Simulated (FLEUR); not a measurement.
**WB2: 5 runs along one coordinate**

System: WB2 (P6/mmm, 3 atoms in the cell).
Method: Kohn-Sham DFT of a periodic cell, LDA, all-electron, no spin polarisation (FLEUR MaX-R8.1 (later development tree)).

The 5 runs differ only in the geometry, by an even scaling of the cell at fixed fractional positions. The structure derives from an entry of the Crystallography Open Database.

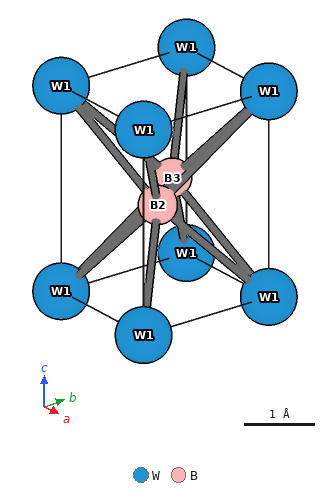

Figure 1. The structure of run 3 (ball-and-stick view of the cell of the calculation, seen slightly off an axis; atoms are numbered from 1 in the order of the input).

### Input of run 3
```
<?xml version="1.0" encoding="UTF-8" standalone="no"?>
<fleurInput fleurInputVersion="0.39">
   <comment>
      B2W                                                                                                 
   </comment>
   <calculationSetup>
      <cutoffs Kmax="4.86" Gmax="15.1" GmaxXC="15.1" numbands="0"/>
      <scfLoop itmax="60" minDistance="0.00001" maxIterBroyd="15" imix="Anderson" alpha="0.05" precondParam="0.0" spinf="2.0" sdNocoIR="T"/>
      <coreElectrons ctail="T" frcor="F" kcrel="0" coretail_lmax="0"/>
      <xcFunctional name="vwn" relativisticCorrections="F"/>
      <magnetism jspins="1"/>
      <soc l_soc="F" theta="0.0" phi="0.0" spav="F"/>
      <expertModes spex="0" secvar="F"/>
      <geometryOptimization l_f="F" forcealpha="1.0" forcemix="BFGS" epsdisp="0.00001" epsforce="0.00001"/>
      <ldaU l_linMix="F" mixParam="0.05" spinf="1.0"/>
   </calculationSetup>
   <cell>
      <bzIntegration valenceElectrons="34.0" mode="hist" fermiSmearingEnergy="0.00183747">
         <kPointListSelection listName="default-1"/>
         <!-- k-points included here -->
         <xi:include xmlns:xi="http://www.w3.org/2001/XInclude" href="kpts.xml"> </xi:include>
      </bzIntegration>
      <!-- symmetry operations included here -->
      <xi:include xmlns:xi="http://www.w3.org/2001/XInclude" href="sym.xml"> </xi:include>
      <bulkLattice scale="1.0000000000">
         <bravaisMatrix>
            <row-1>    5.7069728962920001     0.0000000000000000     0.0000000000000000</row-1>
            <row-2>   -2.8534864481460001     4.9423835068433153     0.0000000000000000</row-2>
            <row-3>    0.0000000000000000     0.0000000000000000     5.7636646800299998</row-3>
         </bravaisMatrix>
      </bulkLattice>
   </cell>
   <atomSpecies>
      <species name="Tungsten (W)" element="W" atomicNumber="74">
         <mtSphere radius="2.45" gridPoints="837" logIncrement="0.016"/>
         <atomicCutoffs lmax="10" lnonsphr="10"/>
         <electronConfig flipSpins="F">
            <coreConfig>(1s1/2) (2s1/2) (2p1/2) (2p3/2) (3s1/2) (3p1/2) (3p3/2) (4s1/2) (3d3/2) (3d5/2) (4p1/2) (4p3/2) (4d3/2) (4d5/2)</coreConfig>
            <valenceConfig>(5s1/2) (5p1/2) (5p3/2) (6s1/2) (4f5/2) (4f7/2) (5d3/2) (5d5/2)</valenceConfig>
            <stateOccupation state="(5d3/2)" spinUp="0.800000" spinDown="0.800000"/>
            <stateOccupation state="(5d5/2)" spinUp="1.200000" spinDown="1.200000"/>
         </electronConfig>
         <energyParameters s="6" p="6" d="5" f="4"/>
         <lo type="SCLO" l="0" n="5" eDeriv="0"/>
         <lo type="SCLO" l="1" n="5" eDeriv="0"/>
         <lo type="SCLO" l="2" n="5" eDeriv="2"/>
         <lo type="SCLO" l="3" n="4" eDeriv="2"/>
      </species>
      <species name="Boron (B)" element="B" atomicNumber="5">
         <mtSphere radius="1.48" gridPoints="507" logIncrement="0.02"/>
         <atomicCutoffs lmax="8" lnonsphr="8"/>
         <electronConfig flipSpins="F">
            <coreConfig>(1s1/2)</coreConfig>
            <valenceConfig>(2s1/2) (2p1/2) (2p3/2)</valenceConfig>
            <stateOccupation state="(2p1/2)" spinUp="0.166667" spinDown="0.166667"/>
            <stateOccupation state="(2p3/2)" spinUp="0.333333" spinDown="0.333333"/>
         </electronConfig>
         <energyParameters s="2" p="2" d="3" f="4"/>
         <lo type="SCLO" l="0" n="2" eDeriv="2"/>
         <lo type="SCLO" l="1" n="2" eDeriv="2"/>
         <lo type="SCLO" l="2" n="3" eDeriv="2"/>
      </species>
   </atomSpecies>
   <atomGroups>
      <atomGroup species="Tungsten (W)">
         <relPos label="                   1">.0000000000 .0000000000 .0000000000</relPos>
         <force calculate="T" relaxXYZ="TTT"/>
      </atomGroup>
      <atomGroup species="Boron (B)">
         <relPos label="                   2">-1.000/3.000 1.000/3.000 1.000/2.000</relPos>
         <relPos label="                   3">1.000/3.000 -1.000/3.000 1.000/2.000</relPos>
         <force calculate="T" relaxXYZ="TTT"/>
      </atomGroup>
   </atomGroups>
   <output dos="F" band="F" slice="F">
      <checks vchk="F" cdinf="F"/>
      <bandDOS minEnergy="-.5*Htr" maxEnergy="0.5*Htr" sigma="0.015" storeEVData="T"/>
      <vacuumDOS vacdos="F" integ="F" star="F" nstars="0" locx1="0.0" locy1="0.0" locx2="0.0" locy2="0.0" nstm="0" tworkf="0.0"/>
      <unfoldingBand unfoldBand="F" supercellX="1" supercellY="1" supercellZ="1"/>
      <plotting iplot="0" polar="F">
         <plot TwoD="T" vec1="  1.0  0.0  0.0" vec2="  0.0  1.0  0.0" vec3="  0.0  0.0  1.0" zero="  0.0  0.0  0.0" file="plot"/>
      </plotting>
      <chargeDensitySlicing numkpt="0" minEigenval="0.0" maxEigenval="0.0" nnne="0" pallst="F"/>
      <specialOutput eonly="F"/>
      <moessbauerParams electricFieldGradient="T" isomerShift="T" coreHyperfine="T" valenceHyperfine="T"/>
      <magneticCircularDichroism mcd="F" energyLo="-10.0" energyUp="0.0"/>
   </output>
  <!-- We include the file relax.xml here to enable relaxations (see documentation) -->
  <xi:include xmlns:xi="http://www.w3.org/2001/XInclude" href="relax.xml"> <xi:fallback/> </xi:include>
</fleurInput>
```

Command:
```bash
inpgen -f crystal.txt -profile fastHighL; fleur_MPI
```

Lattice vectors (Å) and fractional positions of run 3:
```
   3.020000    0.000000    0.000000
  -1.510000    2.615397    0.000000
   0.000000    0.000000    3.050000
W   0.000000  0.000000  0.000000
B   0.666667  0.333333  0.500000
B   0.333333  0.666667  0.500000
```

Run 2 has the same physical settings and fractional positions; its lattice vectors (Å) are:
```
   2.979184    0.000000    0.000000
  -1.489592    2.580049    0.000000
   0.000000    0.000000    3.008779
```

### Results, with one run withheld

```csv
run,volume per atom (Å³),"free energy per atom, from the lowest run given (meV)"
1,7.548,140.32
2,7.709,?
3,8.030,29.55
4,8.351,2.19
5,8.512,0.00
```

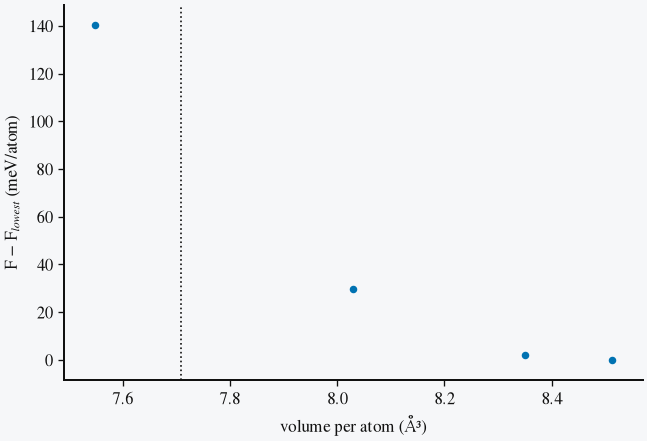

Figure 2. Free energy per atom of the runs given; the dotted line marks run 2.

Fit the runs given and predict run 2.

A quadratic polynomial in V^(−2/3) (the Birch–Murnaghan form), fitted to the 4 runs given, misses them by at most 0.01 meV per atom. With x = V^(−2/3) − 0.24802 Å⁻², it reads F = 21.217 + 5632 x + 3.7152e+05 x² (meV per atom). At run 2 it gives 92.76 meV per atom, and the run itself gives 92.85. The fit has its minimum at 8.482 Å³ per atom, where V d²F/dV² gives 361 GPa. Cell shape and fractional positions are held, so this is the stiffness under even scaling; the relaxed bulk modulus wasn't computed.

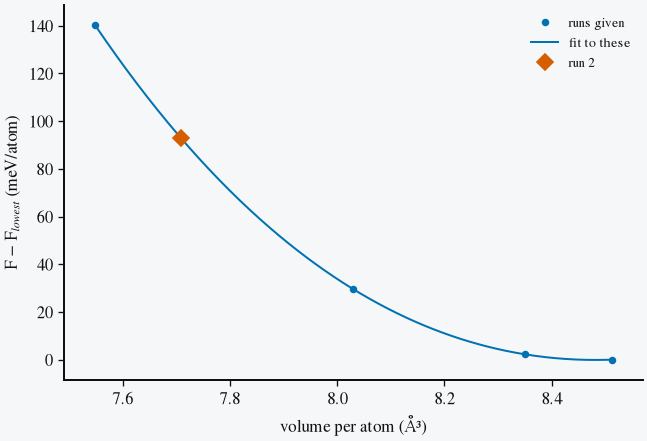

Figure 3. The fit and the withheld run.

### End of the output (run 2)
```
[...]

 Iteration:     8   Distance:       0.06800019 me/bohr^3
Nuclear radius smaller than smallest radial mesh point for atom type 2 -- skipping its core isomer shift
Nuclear radius smaller than smallest radial mesh point for atom type 2 -- skipping its isomer shift

 Iteration:     9   Distance:       0.04931502 me/bohr^3
Nuclear radius smaller than smallest radial mesh point for atom type 2 -- skipping its core isomer shift
Nuclear radius smaller than smallest radial mesh point for atom type 2 -- skipping its isomer shift

 Iteration:    10   Distance:       0.01013335 me/bohr^3
Nuclear radius smaller than smallest radial mesh point for atom type 2 -- skipping its core isomer shift
Nuclear radius smaller than smallest radial mesh point for atom type 2 -- skipping its isomer shift

 Iteration:    11   Distance:       0.00112936 me/bohr^3
Nuclear radius smaller than smallest radial mesh point for atom type 2 -- skipping its core isomer shift
Nuclear radius smaller than smallest radial mesh point for atom type 2 -- skipping its isomer shift

 Iteration:    12   Distance:       0.00047353 me/bohr^3
Nuclear radius smaller than smallest radial mesh point for atom type 2 -- skipping its core isomer shift
Nuclear radius smaller than smallest radial mesh point for atom type 2 -- skipping its isomer shift

 Iteration:    13   Distance:       0.00010032 me/bohr^3
Nuclear radius smaller than smallest radial mesh point for atom type 2 -- skipping its core isomer shift
Nuclear radius smaller than smallest radial mesh point for atom type 2 -- skipping its isomer shift

 Iteration:    14   Distance:       0.00001504 me/bohr^3
Nuclear radius smaller than smallest radial mesh point for atom type 2 -- skipping its core isomer shift
Nuclear radius smaller than smallest radial mesh point for atom type 2 -- skipping its isomer shift

 Iteration:    15   Distance:       0.00000366 me/bohr^3

 ********************************************************************
 Run finished successfully
 Stop message:
   all done
 ********************************************************************
```

Notes: Spin–orbit coupling is left out, which matters for W.

Run times: 5 timed runs behind this (LDA equation of state; inputs of 3 atoms) took 91 s to 1.7 min of wall time each (median 96 s), on one thread of Intel Xeon at 2.5 GHz (Skylake/Cascade Lake). The hosts were shared, so the times are rough.
